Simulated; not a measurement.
# Run report: GaNi2, single-point calculation

System: GaNi2 (P6₃/mmc, 6 atoms in the cell).
Method: DFT r2SCAN, scalar-relativistic, plane waves, PAW, no spin polarisation.

The structure derives from a Materials Project entry.

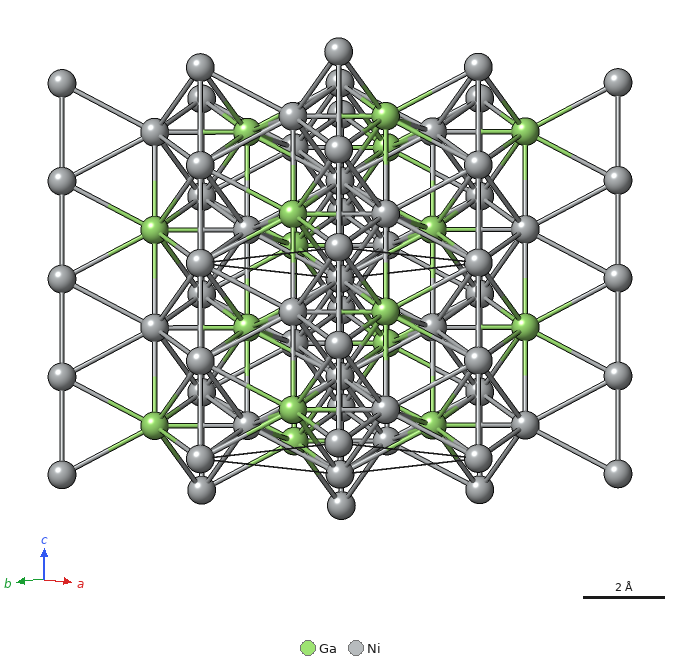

**Figure 1.** The structure as given in the input (ball-and-stick view of the cell of the calculation, repeated 2 × 2 × 2, seen at an oblique angle). Near neighbours in the crystal (not all of them lie inside the picture): Ga has 11 Ni at 2.31 to 2.62 Å; Ni has 6 Ga at 2.62 Å and 8 Ni at 2.48 to 2.62 Å; Ni has 5 Ga at 2.31 to 2.48 Å and 6 Ni at 2.62 Å.

Input
```yaml
crystal:
  lattice:
    - [3.9941447777, 0.0, 0.0]
    - [-1.9970723888, 3.4590308439, 0.0]
    - [0.0, 0.0, 4.96384256]
  atoms:
    - { symbol: Ga, position: [0.33333333, 0.66666667, 0.25] }
    - { symbol: Ga, position: [0.66666667, 0.33333333, 0.75] }
    - { symbol: Ni, position: [0.0, 0.0, 0.0] }
    - { symbol: Ni, position: [0.66666667, 0.33333333, 0.25] }
    - { symbol: Ni, position: [0.33333333, 0.66666667, 0.75] }
    - { symbol: Ni, position: [0.0, 0.0, 0.5] }
basis:
  ecutwfc: 500
  fft_grid_basis: typed
kpoints:
  mp_grid: { grid: [12, 12, 8] }
hamiltonian:
  xc: r2scan
  pseudopotentials: { kind: paw }
scf:
  occupations: { method: gaussian, width: 0.05 }
output:
  forces: true
  stress: true
  eigenvalues: true
  bader: true
  write_density: true
  volumetric_format: npy
```

Run on 2 threads of Arm Neoverse N1, 98 GiB of memory available, shared host.

Launched with:
```bash
dft run input.yaml --threads 2 --pin off --max-ram 4096MiB --backend cpu --events-out ev --progress --plain --runs-dir out
```

What the program printed
```
Engine: dft, aarch64-unknown-linux-gnu
Pseudopotentials: kind: paw
Pseudopotential: Ga, paw, valence charge 13, recommended cutoff 500 eV (meta_gga), Ga.paw
Pseudopotential: Ni, paw, valence charge 18, recommended cutoff 500 eV (meta_gga), Ni.paw
Functional definition: r2SCAN
  parameter k0 = 0.174
  parameter k1 = 0.065
  parameter a1 = 4.9479
  exchange = r2scan_x(k0 = k0, k1 = k1, a1 = a1)
  correlation = r2scan_c
Crystal: 6 atoms, lattice volume = 68.580 Å³
Basis set: ecut = 500 eV, 1753 PW (Γ), exchange–correlation on 120×120×160 points (64 copies of the dense FFT grid, shifted against one another)
Bands: 59, of which v1, the nominal top of the filled ones, is band 49 counted from 1 (48 counted from 0)
Symmetry: 24 space group operations
Space group: P63/mmc (ITA 194), of the structure as read, at distance tolerance 4.1e-5 Å
k-points: 95 of 1152
Non-local potential: Ga, projectors of the file, l = 0: 2, l = 1: 2, l = 2: 3, l = 3: 1
Non-local potential: Ni, projectors of the file, l = 0: 3, l = 1: 2, l = 2: 3, l = 3: 1
PAW form: soft (Blöchl's): semilocal exchange-correlation on the pseudo side does not see the compensation charge
PAW frozen core: Ga, regenerated for the run's functional (the file was generated under x = pbe(κ = 0.804, μ = 0.2195149727645171), c = pbe(β = 0.06672455060314922))
PAW frozen core: Ni, regenerated for the run's functional (the file was generated under x = pbe(κ = 0.804, μ = 0.2195149727645171), c = pbe(β = 0.06672455060314922))
PAW one-centre angular grid: Ga, 590 points (default); XC on 160 Gauss nodes
PAW one-centre angular grid: Ni, 590 points (default); XC on 160 Gauss nodes
Initial density: superposition of atomic densities (neutral atoms: chi_scale 0, normalization atom), corrected by the library's trained network
Initial wavefunctions: pseudopotential atomic-orbital guess
Functional: x = r2scan, c = r2scan; τ floored in thin density (d = 2e-4 eV/Å³)
SCF iter   1: F=—  HF=-30963.267033 eV  |F-HF|=—  |Δ(HF+E_count)|=         —  Δρ=2.26e-2  dr2=2.22e-1  dr2_τ=1.73e-1  ethr=1.77e-3  ⟨swp⟩=5.5  Hψ=18853  notcnv=0  defer=18
preconditioner: auto → Resta (q_TF=auto, 2.896 Å⁻¹)  ε∞=10.0  [insulator: Δε(μ)=0.081 eV  Ē_g=12.164 eV  σ=0.050 eV  W_gap=0.66  n_scr=22 (ndim 8)  ℏωp=36.4 eV  f_vac=0.000  D(μ)=1.74/eV (n_scr^D=8)  ε∞_Penn≈10.0]
SCF iter   2: F=—  HF=-30963.521644 eV  |F-HF|=—  |Δ(HF+E_count)|=   2.55e-1  Δρ=1.57e-2  dr2=1.17e-1  dr2_τ=2.29e-3  ethr=2.27e-4  ⟨swp⟩=3.0  Hψ=12264  notcnv=0  defer=329
SCF iter   3: F=—  HF=-30963.528330 eV  |F-HF|=—  |Δ(HF+E_count)|=   6.69e-3  Δρ=2.31e-2  dr2=2.86e-1  dr2_τ=1.09e-3  ethr=1.19e-4  ⟨swp⟩=3.0  Hψ=10042  notcnv=0  defer=234
automatic band count: iteration 3 solves 58 bands in place of 59: the levels show a gap, and the empty bands left out lie too high to hold charge; the band table lists the bands solved (type scf.n_extra_bands for more)
SCF iter   4: F=—  HF=-30963.509677 eV  |F-HF|=—  |Δ(HF+E_count)|=   1.87e-2  Δρ=5.25e-3  dr2=1.37e-2  dr2_τ=6.78e-5  ethr=1.19e-4  ⟨swp⟩=2.1  Hψ=6991  notcnv=0  defer=248
SCF iter   5: F=—  HF=-30963.507669 eV  |F-HF|=—  |Δ(HF+E_count)|=   2.01e-3  Δρ=2.70e-3  dr2=2.40e-3  dr2_τ=1.69e-5  ethr=1.40e-5  ⟨swp⟩=2.0  Hψ=7359  notcnv=0  defer=249
SCF iter   6: F=—  HF=-30963.507830 eV  |F-HF|=—  |Δ(HF+E_count)|=   1.61e-4  Δρ=8.41e-4  dr2=2.01e-4  dr2_τ=4.07e-6  ethr=2.45e-6  ⟨swp⟩=2.0  Hψ=7751  notcnv=0  defer=161
automatic band count: iteration 6 solves 57 bands in place of 58: the levels show a gap, and the empty bands left out lie too high to hold charge; the band table lists the bands solved (type scf.n_extra_bands for more)
SCF iter   7: F=—  HF=-30963.508090 eV  |F-HF|=—  |Δ(HF+E_count)|=   2.60e-4  Δρ=3.61e-4  dr2=6.55e-5  dr2_τ=3.23e-7  ethr=2.05e-7  ⟨swp⟩=2.0  Hψ=9890  notcnv=0  defer=161
SCF iter   8: F=—  HF=-30963.508080 eV  |F-HF|=—  |Δ(HF+E_count)|=   1.03e-5  Δρ=9.67e-5  dr2=3.95e-6  dr2_τ=3.58e-8  ethr=6.68e-8  ⟨swp⟩=2.0  Hψ=6517  notcnv=0  defer=161
SCF iter   9: F=—  HF=-30963.508080 eV  |F-HF|=—  |Δ(HF+E_count)|=   6.72e-7  Δρ=4.19e-5  dr2=9.13e-7  dr2_τ=4.27e-9  ethr=4.03e-9  ⟨swp⟩=2.4  Hψ=8638  notcnv=0  defer=161
SCF iter  10: F=—  HF=-30963.508080 eV  |F-HF|=—  |Δ(HF+E_count)|=   3.08e-8  Δρ=3.13e-5  dr2=5.41e-7  dr2_τ=1.71e-9  ethr=9.31e-10  ⟨swp⟩=2.0  Hψ=7821  notcnv=0  defer=161
SCF iter  11: F=-30963.508080 eV  HF=-30963.508080 eV  |F-HF|=6.62e-8  |Δ(HF+E_count)|=   2.74e-8  Δρ=1.10e-5  dr2=6.41e-8  dr2_τ=2.82e-10  ethr=1.02e-10  ⟨swp⟩=7.6  Hψ=23121  notcnv=0
SCF 1 converged in 11 iterations: F = -30963.508080 eV  dr2 = 6.41e-8
  greatest PAW one-centre occupation: 1.001 electrons in one spin orbital (limit 2), on the Ni atom at site 4 (counted from 0), in its partial waves of l = 1
```

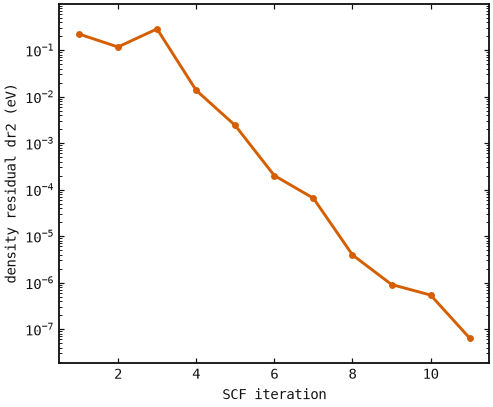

**Figure 2.** Convergence of the self-consistent field: density residual dr2 against the SCF iteration. The residual comes down, with one marked jump up, by a factor of about 2.5, at step 3.

```
SCF converged after 11 iterations
Free energy (F): -30963.508080 eV
Harris-Foulkes:  -30963.508080 eV  (|F-HF|=6.62e-8)
Internal energy: -30963.505736 eV  (E = F + TS)
E sigma→0 (E₀):  -30963.506908 eV
Entropy (-TS):   -0.002344 eV (-0.391 meV/atom)
Fermi energy:    16.939172 eV
--- Per-component energies (eV) ---
  E_band       = -1186.989565
  E_kinetic    = 1373.350838
  E_local      = -17273.632250  (includes V_loc(G=0)·N_el)
  E_nonlocal   = 3430.328306
  E_hartree    = 7476.506581
  E_xc         = -442.684371
  E_vxc        = -591.680949  (∫ρ·V_xc dr)
  E_paw        = -10599.192716  (= ΣΔE_a)
  E_vpaw       = -3119.943894  (= ΣTr[D̂ρ^β])
  E_aug_tail   = 0.000856  (compensation charges beyond the density's cutoff)
  E_vtau       = 41.577991  (kinetic-family band-sum trace: ∫τ·v_τ [+ j·A + Jᵃ·Aᵃ] dr)
  E_ewald      = -14925.676567
  E_core_change = -2.506414  (= ΣΔE_core)
  E_smearing   = -0.002344  (= −TS)
  E_closure    = 0.000000  (closes the sum)
  Σ components = -30963.508080   (vs F -30963.508080, Δ=0.00e0)
--- Forces (eV/Å), atoms counted from 1 ---
  atom   1  Ga    -0.00000000    -0.00000000    -0.00000000
  atom   2  Ga    -0.00000000     0.00000000     0.00000000
  atom   3  Ni     0.00000000    -0.00000000     0.00000000
  atom   4  Ni    -0.00000000     0.00000000     0.00000000
  atom   5  Ni     0.00000000    -0.00000000    -0.00000000
  atom   6  Ni     0.00000000     0.00000000    -0.00000000
  max |Σ_I F_I| component: 5.78e-17 eV/Å
--- Stress (GPa, compression-positive) ---
        0.465754      -0.000000       0.000000
       -0.000000       0.465754       0.000000
        0.000000       0.000000       0.049224
  P = ⅓ Tr σ = 0.3269 GPa (3.269 kbar)
--- Band table (eV; the first three rows and the last of 95) ---
  k-point 0: bands = ["-89.6445", "-89.6431", "-89.5734", "-89.5623", "-48.6107", "-48.6107", "-48.6028", "-48.6028", "-48.5946", "-48.5674", "-48.5654", "-48.4773", "-48.4773", "-48.4748", "-48.4748", "-48.4678", "1.8651", "1.9155", "1.9191", "1.9191", "1.9599", "1.9599", "1.9606", "1.9606", "2.0434", "2.0434", "5.3427", "10.4203", "11.7427", "12.8931", "12.8931", "13.7758", "13.9989", "13.9989", "14.0369", "14.0369", "14.3590", "14.3590", "15.4238", "15.4238", "15.6379", "16.0166", "16.0166", "16.0607", "16.0607", "16.5908", "16.6735", "16.6735", "17.5730", "21.0329", "21.0329", "21.1194", "21.1194", "21.5291", "23.1521", "23.6479", "23.8055"]
  k-point 1: bands = ["-89.6445", "-89.6431", "-89.5730", "-89.5627", "-48.6104", "-48.6104", "-48.6031", "-48.6031", "-48.5904", "-48.5668", "-48.5656", "-48.4772", "-48.4772", "-48.4749", "-48.4749", "-48.4726", "1.8698", "1.9167", "1.9174", "1.9174", "1.9569", "1.9569", "1.9667", "1.9667", "2.0426", "2.0426", "5.4464", "9.8129", "12.2155", "12.9115", "12.9115", "13.8099", "13.8099", "13.8143", "14.1853", "14.1853", "14.3501", "14.3501", "15.4846", "15.4846", "15.5959", "16.0124", "16.0124", "16.0643", "16.0643", "16.4757", "16.6401", "16.6401", "17.9569", "21.0901", "21.0901", "21.2427", "21.2427", "21.5464", "22.7678", "23.5872", "23.5872"]
  k-point 2: bands = ["-89.6443", "-89.6433", "-89.5718", "-89.5640", "-48.6095", "-48.6095", "-48.6039", "-48.6039", "-48.5795", "-48.5662", "-48.5638", "-48.4860", "-48.4770", "-48.4770", "-48.4752", "-48.4752", "1.8820", "1.9159", "1.9159", "1.9187", "1.9476", "1.9476", "1.9825", "1.9825", "2.0392", "2.0392", "5.7560", "8.8113", "12.8588", "12.9676", "12.9676", "13.5897", "13.5897", "13.8956", "14.2920", "14.2920", "14.3370", "14.3370", "15.5056", "15.6393", "15.6393", "16.0014", "16.0014", "16.0782", "16.0782", "16.2243", "16.5435", "16.5435", "18.9596", "21.2640", "21.2640", "21.6056", "21.6056", "21.6242", "22.2286", "23.0779", "23.0779"]
  k-point 94: bands = ["-89.6433", "-89.6433", "-89.5684", "-89.5684", "-48.6113", "-48.6113", "-48.6096", "-48.6096", "-48.5692", "-48.5692", "-48.5252", "-48.5252", "-48.4812", "-48.4812", "-48.4679", "-48.4679", "1.9212", "1.9212", "1.9462", "1.9462", "1.9645", "1.9645", "1.9653", "1.9653", "1.9945", "1.9945", "9.7116", "9.7116", "11.3983", "11.3983", "12.2052", "12.2052", "13.9668", "13.9668", "14.5760", "14.5760", "14.6049", "14.6049", "14.9541", "14.9541", "15.4133", "15.4133", "15.7635", "15.7635", "16.0311", "16.0311", "16.3262", "16.3262", "16.3584", "16.3584", "17.2589", "17.2589", "25.0779", "25.0779", "26.0313", "26.0313", "27.0260"]
--- Bader charges: 6 sites ---
  site symbol  charge [e]  shift [e]
     0     Ga      0.3814     0.0026
     1     Ga      0.3814     0.0026
     2     Ni     -0.0939     0.0003
     3     Ni     -0.2874     0.0023
     4     Ni     -0.2874     0.0023
     5     Ni     -0.0939     0.0003
  estimated error of the sums over rays = 6.5e-4 e
```

Key numbers

- outcome: converged
- space group (tolerance 0.01 Å): P6₃/mmc (194)
- electrons treated: 98
- free energy: −30963.5081 eV
- Fermi energy: 16.939 eV
- gap on the k-point mesh: none (metallic)
- pressure: 0.33 GPa
- largest force (length of the vector): under 0.001 eV/Å
- wall time: 1.9 min (CPU time 3.7 min)
- peak memory: 0.72 GiB

The run has no spin polarisation, so a magnetic state may lie lower.
